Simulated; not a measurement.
**Geometry relaxation, with input and output: Rh (part 1 of 2)**

The run: geometry relaxation of Rh (slab, 8 atoms in the cell). Method and program: DFT LDA, scalar-relativistic, plane waves, PAW, no spin polarisation.

The structure derives from an entry of the Crystallography Open Database. The input holds or restrains some coordinates. Forces given for the steps count only the free coordinates. Figures and captions count atoms from 1; the log counts them from 0 in places.

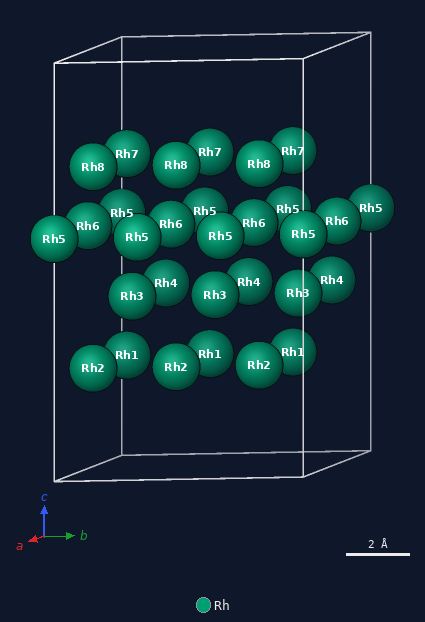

Figure 1. The input geometry (spheres-only view of the 1 × 3 repeat of the cell, with the vacuum cut short, seen slightly off an axis; atoms are numbered from 1 in the order of the input). An atom can appear more than once, as a periodic image.

Summary

| quantity | value |
| --- | --- |
| outcome | converged under the restraints of the input |
| electrons treated | 136 |
| free energy | −50225.2052 eV |
| work function, top face | 5.55 eV |
| work function, bottom face | 5.56 eV |
| Fermi energy | 5.083 eV |
| gap on the k-point mesh | none (metallic) |
| final volume | 286.78 Å³ |
| work function (upper face) | 5.55 eV |
| largest force (length of the vector) at the end, held atoms and coordinates included | 0.291 eV/Å |
| hardware | 2 threads of Intel Xeon (Sapphire Rapids), 32 GiB of memory available, shared host |
| wall time | 69 s (CPU time 2.3 min) |
| peak memory | 0.8 GiB |

Input file
```yaml
crystal:
  lattice:
    - [5.3085184768, 0.0, 0.0]
    - [-1.3271296192, 2.2986559287, 0.0]
    - [0.0, 0.0, 23.5015807791]
  atoms:
    - { symbol: Rh, position: [0.3333333333, 0.3333333333, 0.3616777986] }
    - { symbol: Rh, position: [0.8333333333, 0.3333333333, 0.3616777986] }
    - { symbol: Rh, position: [0.6666666667, 0.6666666667, 0.4538925995] }
    - { symbol: Rh, position: [0.1666666667, 0.6666666667, 0.4538925995] }
    - { symbol: Rh, position: [0.0, 0.0, 0.5461074005] }
    - { symbol: Rh, position: [0.5, 0.0, 0.5461074005] }
    - { symbol: Rh, position: [0.3333333333, 0.3333333333, 0.6383222014] }
    - { symbol: Rh, position: [0.8333333333, 0.3333333333, 0.6383222014] }
basis:
  ecutwfc: 420
kpoints:
  mp_grid: { grid: [6, 12, 1] }
hamiltonian:
  xc: lda
scf:
  occupations: { method: gaussian, width: 0.1 }
output:
  forces: true
  eigenvalues: true
relax:
  adjacent_minimum: "off"
  f_tol: 0.03
  max_steps: 70
  constraints: [{ sites: [0, 1, 2, 3] }]
efield:
  axis: 3
  dipole_correction: true
```

Run as:
```bash
dft run input.yaml --threads 2 --pin off --max-ram 5120MiB --backend cpu --events-out ev --progress --plain --runs-dir out
```

Log
```
Engine: dft, x86_64-unknown-linux-gnu
Pseudopotentials: kind: paw
Pseudopotential: Rh, paw, valence charge 17, recommended cutoff 420 eV (normal), Rh.paw
Functional definition: SPW92
  exchange = slater_x
  correlation = pw_c
Crystal: 8 atoms, lattice volume = 286.777 Å³
Basis set: ecut = 420 eV, 5633 PW (Γ)
Bands: 82, of which v1, the nominal top of the filled ones, is band 68 counted from 1 (67 counted from 0)
Symmetry: 4 space group operations
k-points: 25 of 72 (time reversal used)
Non-local potential: Rh, projectors of the file, l = 0: 3, l = 1: 2, l = 2: 2, l = 3: 1
PAW form: soft (Blöchl's): semilocal exchange-correlation on the pseudo side does not see the compensation charge
PAW frozen core: Rh, regenerated for the run's functional, and the local potential with it (the file was generated under x = pbe(κ = 0.804, μ = 0.2195149727645171), c = pbe(β = 0.06672455060314922))
PAW one-centre angular grid: Rh, 590 points (default); XC on 64 Gauss nodes
Initial density: superposition of atomic densities (neutral atoms: chi_scale 0, normalization atom), corrected by the library's trained network
Initial wavefunctions: pseudopotential atomic-orbital guess
Functional: x = slater, c = lda
SCF iter   1: F=—  HF=-50225.212498 eV  |F-HF|=—  |Δ(HF+E_count)|=         —  Δρ=7.79e-3  dr2=1.22e-1  ethr=1.77e-3  p=0.000 e·Å  D=6.53e-14 V/Å  ΔV_dip=-0.00 eV  dr2_dipole=1.37e-6  V_vac-E_F(+/−)=5.20/5.20 eV  ⟨swp⟩=8.5  Hψ=9690  notcnv=0  defer=14
efield: sawtooth ramp at fractional position 0.9500 (placed from the atoms, in the widest stretch of the axis that holds none; the zero of the levels goes with the place), width 0.1000; the density the first Hamiltonian is built on has a dipole p = 0.000 e·Å; the dipole correction subtracts the counter field D = 6.53e-14 V/Å, which shifts the + side's vacuum level by -0.00 eV against the − side's; the planar-averaged density in the ramp window peaks in size at 3.1e-5 e/Å³
preconditioner: auto → LDOS  [metal: Δε(μ)=0.011 eV  Ē_g=5.751 eV  σ=0.100 eV  W_gap=0.06  n_scr=54 (ndim 8)  ℏωp=18.6 eV  f_vac=0.574  D(μ)=11.48/eV (n_scr^D=72)  β→1.0]
SCF iter   2: F=—  HF=-50225.215922 eV  |F-HF|=—  |Δ(HF+E_count)|=   3.42e-3  Δρ=7.38e-3  dr2=1.49e-1  ethr=8.99e-5  p=0.000 e·Å  D=7.05e-7 V/Å  ΔV_dip=-0.00 eV  dr2_dipole=1.01e-6  V_vac-E_F(+/−)=5.60/5.60 eV  ⟨swp⟩=3.0  Hψ=4785  notcnv=0  defer=111
SCF iter   3: F=—  HF=-50225.179057 eV  |F-HF|=—  |Δ(HF+E_count)|=   3.69e-2  Δρ=1.06e-3  dr2=3.62e-3  ethr=8.99e-5  p=-0.000 e·Å  D=-3.29e-6 V/Å  ΔV_dip=0.00 eV  dr2_dipole=3.35e-7  V_vac-E_F(+/−)=5.56/5.56 eV  ⟨swp⟩=2.3  Hψ=3847  notcnv=0  defer=111
SCF iter   4: F=—  HF=-50225.178526 eV  |F-HF|=—  |Δ(HF+E_count)|=   5.31e-4  Δρ=3.59e-4  dr2=9.25e-4  ethr=2.66e-6  p=-0.000 e·Å  D=-1.23e-6 V/Å  ΔV_dip=0.00 eV  dr2_dipole=3.56e-8  V_vac-E_F(+/−)=5.55/5.55 eV  ⟨swp⟩=3.0  Hψ=4154  notcnv=0  defer=111
SCF iter   5: F=—  HF=-50225.178384 eV  |F-HF|=—  |Δ(HF+E_count)|=   1.42e-4  Δρ=8.35e-5  dr2=5.08e-5  ethr=6.80e-7  p=-0.000 e·Å  D=-7.70e-7 V/Å  ΔV_dip=0.00 eV  dr2_dipole=1.43e-8  V_vac-E_F(+/−)=5.56/5.56 eV  ⟨swp⟩=2.0  Hψ=2719  notcnv=0  defer=95
SCF iter   6: F=-50225.178380 eV  HF=-50225.178383 eV  |F-HF|=3.23e-6  |Δ(HF+E_count)|=   7.04e-7  Δρ=2.47e-5  dr2=4.53e-6  ethr=1.65e-8  p=-0.000 e·Å  D=-4.40e-7 V/Å  ΔV_dip=0.00 eV  dr2_dipole=2.05e-9  V_vac-E_F(+/−)=5.57/5.57 eV  ⟨swp⟩=14.5  Hψ=9943  notcnv=0
SCF 1 converged in 6 iterations: F = -50225.178380 eV  dr2 = 4.53e-6
  greatest PAW one-centre occupation: 1.000 electrons in one spin orbital (limit 2), on the Rh atom at site 3 (counted from 0), in its partial waves of l = 0
relax step   1: F+E_penalty+E_count = -50225.17837971 eV  Δ(F+E_penalty+E_count) = +0.000e0 eV  max|allowed force component| = 3.407e-1 eV/Å  Δτ_max = 0.0000 Å  (6 SCF iters, dr2 threshold 2.25e-5 eV, accepted)
Initial density: handed on by an earlier stage of this run
Initial wavefunctions: those handed on with the density
iter 1 solved again at ethr=1.97e-3 eV; its pass at ethr=3.10e-3 eV (dr2=2.68e0 eV) is discarded
SCF iter   1: F=—  HF=-50225.255740 eV  |F-HF|=—  |Δ(HF+E_count)|=         —  Δρ=1.41e-2  dr2=2.69e0  ethr=1.97e-3  p=-0.000 e·Å  D=-2.21e-6 V/Å  ΔV_dip=0.00 eV  dr2_dipole=9.63e-1  V_vac-E_F(+/−)=5.54/5.54 eV  ⟨swp⟩=1.1  Hψ=7179  notcnv=0  defer=94
efield: sawtooth ramp at fractional position 0.9500 (handed on by an earlier solve), width 0.1000; the density the first Hamiltonian is built on has a dipole p = -0.000 e·Å; the dipole correction subtracts the counter field D = -2.21e-6 V/Å, which shifts the + side's vacuum level by +0.00 eV against the − side's; the planar-averaged density in the ramp window peaks in size at 1.1e-5 e/Å³
preconditioner: auto → LDOS  [metal: Δε(μ)=0.027 eV  Ē_g=5.886 eV  σ=0.100 eV  W_gap=0.15  n_scr=54 (ndim 8)  ℏωp=18.6 eV  f_vac=0.578  D(μ)=10.55/eV (n_scr^D=66)  β→1.0]
SCF iter   2: F=—  HF=-50225.222684 eV  |F-HF|=—  |Δ(HF+E_count)|=   3.31e-2  Δρ=7.46e-3  dr2=2.11e-1  ethr=1.97e-3  p=-0.002 e·Å  D=-9.86e-4 V/Å  ΔV_dip=0.02 eV  dr2_dipole=2.34e-2  V_vac-E_F(+/−)=5.60/5.58 eV  ⟨swp⟩=2.0  Hψ=2150  notcnv=0  defer=94
SCF iter   3: F=—  HF=-50225.195726 eV  |F-HF|=—  |Δ(HF+E_count)|=   2.70e-2  Δρ=2.00e-3  dr2=1.03e-2  ethr=1.55e-4  p=0.004 e·Å  D=2.53e-3 V/Å  ΔV_dip=-0.06 eV  dr2_dipole=5.81e-4  V_vac-E_F(+/−)=5.49/5.55 eV  ⟨swp⟩=2.4  Hψ=3412  notcnv=0  defer=106
SCF iter   4: F=—  HF=-50225.194379 eV  |F-HF|=—  |Δ(HF+E_count)|=   1.35e-3  Δρ=3.51e-4  dr2=3.22e-4  ethr=7.59e-6  p=0.002 e·Å  D=1.33e-3 V/Å  ΔV_dip=-0.03 eV  dr2_dipole=1.42e-5  V_vac-E_F(+/−)=5.53/5.56 eV  ⟨swp⟩=2.4  Hψ=3306  notcnv=0  defer=106
SCF iter   5: F=—  HF=-50225.194852 eV  |F-HF|=—  |Δ(HF+E_count)|=   4.73e-4  Δρ=1.24e-4  dr2=8.43e-5  ethr=2.37e-7  p=0.002 e·Å  D=1.12e-3 V/Å  ΔV_dip=-0.03 eV  dr2_dipole=6.82e-6  V_vac-E_F(+/−)=5.53/5.56 eV  ⟨swp⟩=2.9  Hψ=3719  notcnv=0  defer=117
SCF iter   6: F=—  HF=-50225.194878 eV  |F-HF|=—  |Δ(HF+E_count)|=   2.61e-5  Δρ=4.58e-5  dr2=8.55e-6  ethr=6.20e-8  p=0.002 e·Å  D=1.12e-3 V/Å  ΔV_dip=-0.03 eV  dr2_dipole=6.78e-8  V_vac-E_F(+/−)=5.53/5.56 eV  ⟨swp⟩=2.4  Hψ=3213  notcnv=0  defer=117
SCF iter   7: F=-50225.194885 eV  HF=-50225.194885 eV  |F-HF|=6.51e-7  |Δ(HF+E_count)|=   6.75e-6  Δρ=1.67e-5  dr2=8.43e-7  ethr=5.33e-9  p=0.002 e·Å  D=1.09e-3 V/Å  ΔV_dip=-0.03 eV  dr2_dipole=7.91e-8  V_vac-E_F(+/−)=5.53/5.56 eV  ⟨swp⟩=14.9  Hψ=9609  notcnv=0
SCF 2 converged in 7 iterations: F = -50225.194885 eV  dr2 = 8.43e-7
  greatest PAW one-centre occupation: 1.000 electrons in one spin orbital (limit 2), on the Rh atom at site 5 (counted from 0), in its partial waves of l = 0
relax step   2: F+E_penalty+E_count = -50225.19488516 eV  Δ(F+E_penalty+E_count) = -1.651e-2 eV  max|allowed force component| = 2.543e-1 eV/Å  Δτ_max = 0.1168 Å  (7 SCF iters, dr2 threshold 7.25e-6 eV, accepted)
SCF iter   1: F=—  HF=-50225.210736 eV  |F-HF|=—  |Δ(HF+E_count)|=         —  Δρ=4.84e-3  dr2=2.71e-1  ethr=2.56e-3  p=0.002 e·Å  D=1.09e-3 V/Å  ΔV_dip=-0.03 eV  dr2_dipole=9.46e-2  V_vac-E_F(+/−)=5.54/5.56 eV  ⟨swp⟩=2.9  Hψ=3081  notcnv=0  defer=117
efield: sawtooth ramp at fractional position 0.9500 (handed on by an earlier solve), width 0.1000; the density the first Hamiltonian is built on has a dipole p = 0.002 e·Å; the dipole correction subtracts the counter field D = 1.09e-3 V/Å, which shifts the + side's vacuum level by -0.03 eV against the − side's; the planar-averaged density in the ramp window peaks in size at 6.0e-6 e/Å³
preconditioner: auto → LDOS  [metal: Δε(μ)=0.007 eV  Ē_g=5.846 eV  σ=0.100 eV  W_gap=0.04  n_scr=54 (ndim 8)  ℏωp=18.6 eV  f_vac=0.577  D(μ)=11.04/eV (n_scr^D=70)  β→1.0]
SCF iter   2: F=—  HF=-50225.207407 eV  |F-HF|=—  |Δ(HF+E_count)|=   3.33e-3  Δρ=1.92e-3  dr2=9.47e-3  ethr=1.99e-4  p=0.003 e·Å  D=1.71e-3 V/Å  ΔV_dip=-0.04 eV  dr2_dipole=6.87e-4  V_vac-E_F(+/−)=5.52/5.56 eV  ⟨swp⟩=1.7  Hψ=2476  notcnv=0  defer=118
SCF iter   3: F=—  HF=-50225.205854 eV  |F-HF|=—  |Δ(HF+E_count)|=   1.55e-3  Δρ=1.18e-3  dr2=6.01e-3  ethr=6.96e-6  p=0.000 e·Å  D=1.46e-4 V/Å  ΔV_dip=-0.00 eV  dr2_dipole=9.58e-4  V_vac-E_F(+/−)=5.56/5.56 eV  ⟨swp⟩=3.0  Hψ=4119  notcnv=0  defer=118
SCF iter   4: F=—  HF=-50225.204808 eV  |F-HF|=—  |Δ(HF+E_count)|=   1.05e-3  Δρ=1.60e-4  dr2=2.12e-4  ethr=4.42e-6  p=0.001 e·Å  D=6.97e-4 V/Å  ΔV_dip=-0.02 eV  dr2_dipole=4.86e-5  V_vac-E_F(+/−)=5.54/5.56 eV  ⟨swp⟩=2.0  Hψ=2846  notcnv=0  defer=118
SCF iter   5: F=—  HF=-50225.205209 eV  |F-HF|=—  |Δ(HF+E_count)|=   4.01e-4  Δρ=5.47e-5  dr2=3.04e-5  ethr=1.56e-7  p=0.001 e·Å  D=6.96e-4 V/Å  ΔV_dip=-0.02 eV  dr2_dipole=9.54e-6  V_vac-E_F(+/−)=5.54/5.56 eV  ⟨swp⟩=3.0  Hψ=3447  notcnv=0  defer=118
SCF iter   6: F=-50225.205224 eV  HF=-50225.205223 eV  |F-HF|=6.45e-7  |Δ(HF+E_count)|=   1.41e-5  Δρ=1.96e-5  dr2=1.79e-6  ethr=2.97e-9  p=0.001 e·Å  D=6.51e-4 V/Å  ΔV_dip=-0.02 eV  dr2_dipole=3.68e-7  V_vac-E_F(+/−)=5.54/5.56 eV  ⟨swp⟩=14.4  Hψ=11145  notcnv=0
SCF 3 converged in 6 iterations: F = -50225.205224 eV  dr2 = 1.79e-6
relax step   3: F+E_penalty+E_count = -50225.20522380 eV  Δ(F+E_penalty+E_count) = -1.034e-2 eV  max|allowed force component| = 9.840e-3 eV/Å  Δτ_max = 0.0426 Å  (6 SCF iters, dr2 threshold 4.04e-6 eV, accepted)
iter 1 solved again at ethr=1.32e-9 eV; its pass at ethr=3.10e-3 eV (dr2=1.79e-6 eV) is discarded
SCF iter   1: F=—  HF=-50225.205223 eV  |F-HF|=—  |Δ(HF+E_count)|=         —  Δρ=1.96e-5  dr2=1.79e-6  ethr=1.32e-9  p=0.001 e·Å  D=6.51e-4 V/Å  ΔV_dip=-0.02 eV  dr2_dipole=3.67e-7  V_vac-E_F(+/−)=5.54/5.56 eV  ⟨swp⟩=1.4  Hψ=4966  notcnv=0
efield: sawtooth ramp at fractional position 0.9500 (handed on by an earlier solve), width 0.1000; the density the first Hamiltonian is built on has a dipole p = 0.001 e·Å; the dipole correction subtracts the counter field D = 6.51e-4 V/Å, which shifts the + side's vacuum level by -0.02 eV against the − side's; the planar-averaged density in the ramp window peaks in size at 4.5e-6 e/Å³
preconditioner: auto → LDOS  [metal: Δε(μ)=0.013 eV  Ē_g=5.844 eV  σ=0.100 eV  W_gap=0.07  n_scr=54 (ndim 8)  ℏωp=18.6 eV  f_vac=0.577  D(μ)=11.11/eV (n_scr^D=70)  β→1.0]
SCF iter   2: F=—  HF=-50225.205226 eV  |F-HF|=—  |Δ(HF+E_count)|=   2.59e-6  Δρ=1.40e-5  dr2=1.34e-6  ethr=1.31e-9  p=0.001 e·Å  D=6.35e-4 V/Å  ΔV_dip=-0.01 eV  dr2_dipole=7.85e-8  V_vac-E_F(+/−)=5.54/5.56 eV  ⟨swp⟩=2.1  Hψ=2940  notcnv=0
SCF iter   3: F=—  HF=-50225.205226 eV  |F-HF|=—  |Δ(HF+E_count)|=   2.35e-7  Δρ=4.75e-6  dr2=1.62e-7  ethr=9.85e-10  p=0.001 e·Å  D=6.38e-4 V/Å  ΔV_dip=-0.02 eV  dr2_dipole=3.64e-8  V_vac-E_F(+/−)=5.54/5.56 eV  ⟨swp⟩=2.0  Hψ=2869  notcnv=0
SCF iter   4: F=-50225.205226 eV  HF=-50225.205226 eV  |F-HF|=7.28e-9  |Δ(HF+E_count)|=   7.27e-8  Δρ=1.37e-6  dr2=1.07e-8  ethr=7.35e-11  p=0.001 e·Å  D=6.34e-4 V/Å  ΔV_dip=-0.01 eV  dr2_dipole=2.13e-9  V_vac-E_F(+/−)=5.54/5.56 eV  ⟨swp⟩=7.5  Hψ=8025  notcnv=0
SCF 4 converged in 4 iterations: F = -50225.205226 eV  dr2 = 1.07e-8
relax step   4: F+E_penalty+E_count = -50225.20522557 eV  Δ(F+E_penalty+E_count) = -1.773e-6 eV  max|allowed force component| = 9.803e-3 eV/Å  Δτ_max = 0.0000 Å  (4 SCF iters, accepted)
```

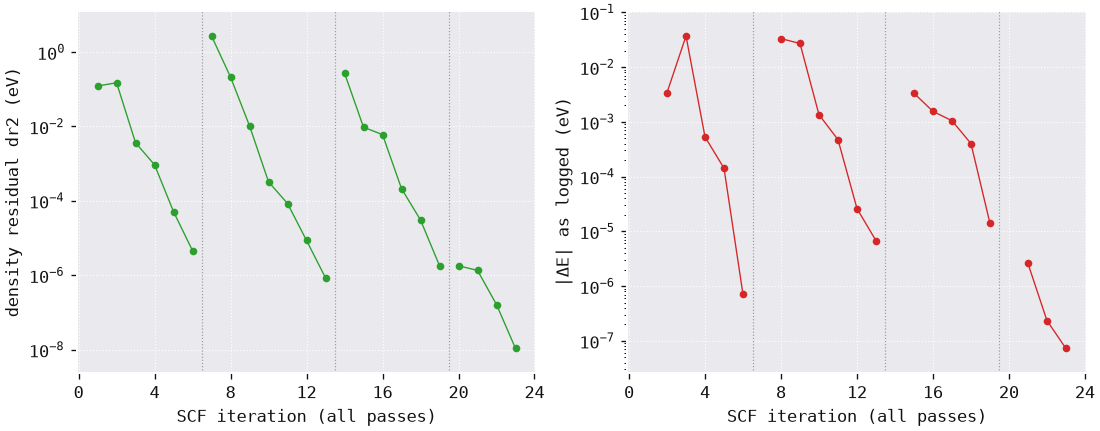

Figure 2. Convergence of the self-consistent field: density residual dr2 and size of the energy change against the SCF iteration. The dotted lines part the SCF passes of the relaxation: geometry steps, rejected trials and re-solves on a re-selected basis. The passes take 6, 7, 6 and 4 iterations.

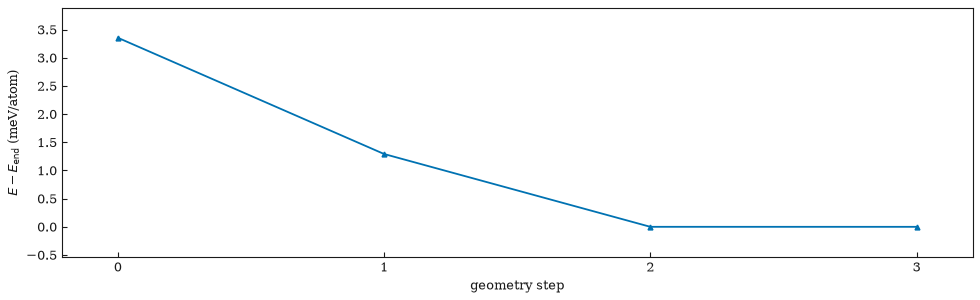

Figure 3. Progress of the restrained relaxation, step by step (the first geometry is step 0 here and step 1 in the log).
